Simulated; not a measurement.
Run report: C2H7AlS, frequency calculation

- system: C2H7AlS
- method: RKS PBE0-D4/def2-TZVP

The geometry comes from this level: PBE0-D4/def2-TZVP. Figures and captions count atoms from 1; the log counts them from 0 in places.

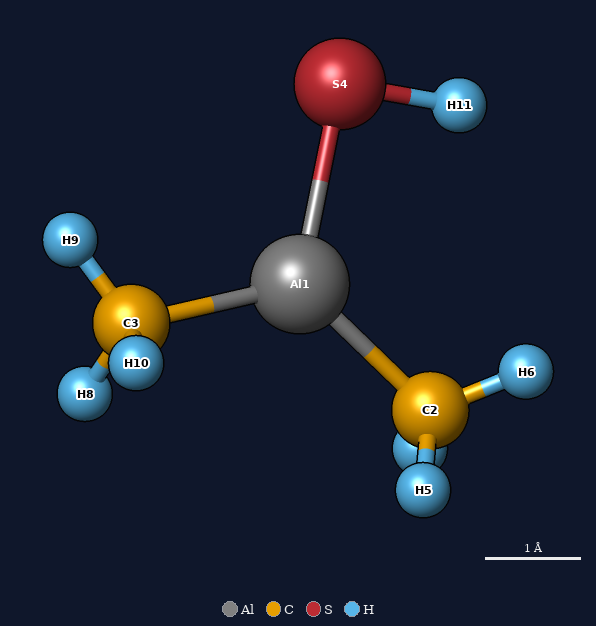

Figure 1. The input geometry (ball-and-stick view, seen at a tilt; atoms are numbered from 1 in the order of the input). Sticks mark near contacts. Bond lengths as drawn: Al–C 1.95 Å, Al–S 2.20 Å, C–H 1.09 to 1.10 Å and H–S 1.34 Å.

Results in brief

- outcome: converged
- total energy: −19614.2273 eV
- mean-field energy: −19614.0534 eV
- dispersion energy: −0.1739 eV
- largest force (length of the vector): 0.004 eV/Å
- dipole moment: 1.69 D
- hardware: 8 threads of Arm Neoverse V1, 23 GiB of memory available, shared host
- wall time: 69 s (CPU time 8 min)
- peak memory: 0.61 GiB

Input
```yaml
crystal:
  periodic: [false, false, false]
  atoms:
    - {symbol: Al, position_ang: [-0.238280, -0.106081, 0.165048]}
    - {symbol: C, position_ang: [-0.593651, 0.181021, -1.730879]}
    - {symbol: C, position_ang: [0.776173, -1.608355, 0.877149]}
    - {symbol: S, position_ang: [-1.035616, 1.314693, 1.636916]}
    - {symbol: H, position_ang: [0.224141, -0.191897, -2.354264]}
    - {symbol: H, position_ang: [-0.755257, 1.233640, -1.975722]}
    - {symbol: H, position_ang: [-1.496047, -0.362537, -2.032262]}
    - {symbol: H, position_ang: [0.365362, -2.560777, 0.526756]}
    - {symbol: H, position_ang: [0.786773, -1.628459, 1.969196]}
    - {symbol: H, position_ang: [1.815665, -1.572396, 0.534389]}
    - {symbol: H, position_ang: [-1.604890, 2.107441, 0.713763]}
basis:
  gaussian: {orbitals: def2-TZVP}
hamiltonian: {xc: pbe0, dispersion: d4}
phonons: {temperatures: {t_min: 298.15, t_max: 900, t_step: 200}}
```

Run as:
```bash
dft run in.yaml --threads 8 --pin off --events-out ev --progress --plain --max-ram 19148MiB
```

Output
```
Functional definition: PBE0
  name "PBE0"
  cite "Adamo & Barone, J. Chem. Phys. 110, 6158 (1999) doi:10.1063/1.478522"
  cite "Perdew, Burke & Ernzerhof, Phys. Rev. Lett. 77, 3865 (1996) doi:10.1103/PhysRevLett.77.3865"
  parent pbe
  parameter a = 0.25
  parameter kappa = 0.804
  parameter beta = 0.06672455060314922
  exchange = (1 - a)*pbe_x(kappa = kappa, mu = beta*pi^2/3) + a*exact_x
  correlation = pbe_c(beta = beta)
1218 factors; their error is unknown
mean field evaluation 1: about -19602.7351 eV, gradient 7.1e1 eV
mean field evaluation 2: about -19599.2286 eV, gradient 7.4e1 eV
mean field evaluation 4: about -19614.0003 eV, gradient 3.2e0 eV
mean field evaluation 8: about -19614.0256 eV, gradient 2.9e-2 eV
mean field evaluation 16: about -19614.0533 eV, gradient 3.6e-5 eV
mean field -19614.05333915 eV, -720.8031653310 hartree, gradient 3.6e-5 eV, S^2 0.000000; 0 other end points of the search recorded, 0 dependent functions left out
the calculation of the forces begins
reference -19614.05337166 eV, -720.8031665257 hartree; 24, 24 occupied and 154, 154 virtual orbitals, 1218 factors
these checks for a lower state are left out or cut short: stability, starts, cluster_reference, orbital_swaps, neighbouring_geometries, increment
1218 factors; their error is unknown
mean field -19614.05330988 eV, -720.8031642553 hartree, gradient 9.2e-7 eV, S^2 0.000000; 0 other end points of the search recorded, 0 dependent functions left out
[... from here on the field's lines of each further geometry are left out, up to the last ...]
the calculation of the forces begins
reference -19614.05333663 eV, -720.8031652383 hartree; 24, 24 occupied and 154, 154 virtual orbitals, 1218 factors
these checks for a lower state are left out or cut short: stability, starts, cluster_reference, orbital_swaps, neighbouring_geometries, increment
1218 factors; their error is unknown
mean field -19614.05329314 eV, -720.8031636403 hartree, gradient 7.9e-7 eV, S^2 0.000000; 0 other end points of the search recorded, 0 dependent functions left out
the calculation of the forces begins
reference -19614.05332566 eV, -720.8031648350 hartree; 24, 24 occupied and 154, 154 virtual orbitals, 1218 factors
WARN: phonons: modes at or below zero, which the zero-point energy, F, S and C_V leave out: 1, the lowest at -6.64 cm⁻¹. A minimum has none, and a first-order saddle one
Total energy: -19614.22729943 eV, -720.8095582531 hartree
Atom 0 at    -0.238280    -0.106081     0.165048 Å, force     0.002735    -0.000764     0.002237 eV/Å
Atom 1 at    -0.593651     0.181021    -1.730879 Å, force    -0.000721    -0.000941    -0.000615 eV/Å
Atom 2 at     0.776173    -1.608355     0.877149 Å, force    -0.002988     0.001733    -0.000705 eV/Å
Atom 3 at    -1.035616     1.314693     1.636916 Å, force     0.000675    -0.001608     0.000199 eV/Å
Atom 4 at     0.224141    -0.191897    -2.354264 Å, force     0.000321     0.000006     0.000717 eV/Å
Atom 5 at    -0.755257     1.233640    -1.975722 Å, force     0.000168     0.000331     0.000443 eV/Å
Atom 6 at    -1.496047    -0.362537    -2.032262 Å, force    -0.000834     0.000397    -0.000715 eV/Å
Atom 7 at     0.365362    -2.560777     0.526756 Å, force     0.000505    -0.001260    -0.000320 eV/Å
Atom 8 at     0.786773    -1.628459     1.969196 Å, force     0.000170     0.000598     0.000103 eV/Å
Atom 9 at     1.815665    -1.572396     0.534389 Å, force     0.001139    -0.000176    -0.000271 eV/Å
Atom 10 at    -1.604890     2.107441     0.713763 Å, force    -0.001170     0.001683    -0.001072 eV/Å
Dipole moment:     0.052534    -0.120410    -0.325459 e Å
Vibrations: -6.64 42.04 146.98 158.47 179.98 287.12 435.20 584.46 586.61 609.67 639.71 679.59 735.99 748.15 1219.10 1221.06 1437.19 1438.21 1442.32 1446.31 2714.35 3036.40 3037.57 3109.38 3111.33 3131.29 3133.78 cm⁻¹, zero-point energy 2.189082 eV
```

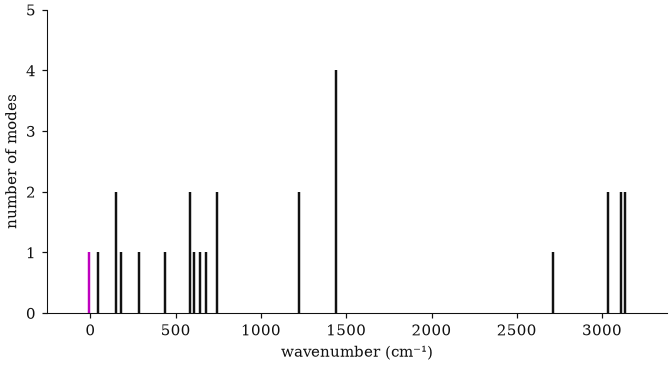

Figure 2. Harmonic vibrational wavenumbers from the force constants; neighbouring modes closer than 14 cm⁻¹ are counted in one stick. 27 modes from 6i to 3134 cm⁻¹, none imaginary beyond the noise of the force constants (under 8i cm⁻¹).

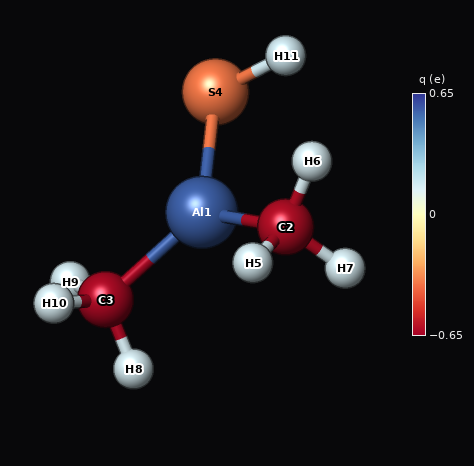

Figure 3. Mulliken charges, as the colour of each atom (ball-and-stick view, seen at a tilt; atoms are numbered from 1 in the order of the input). By element: Al +0.56, C −0.62 to −0.61, S −0.36 and H +0.14 to +0.16 e.
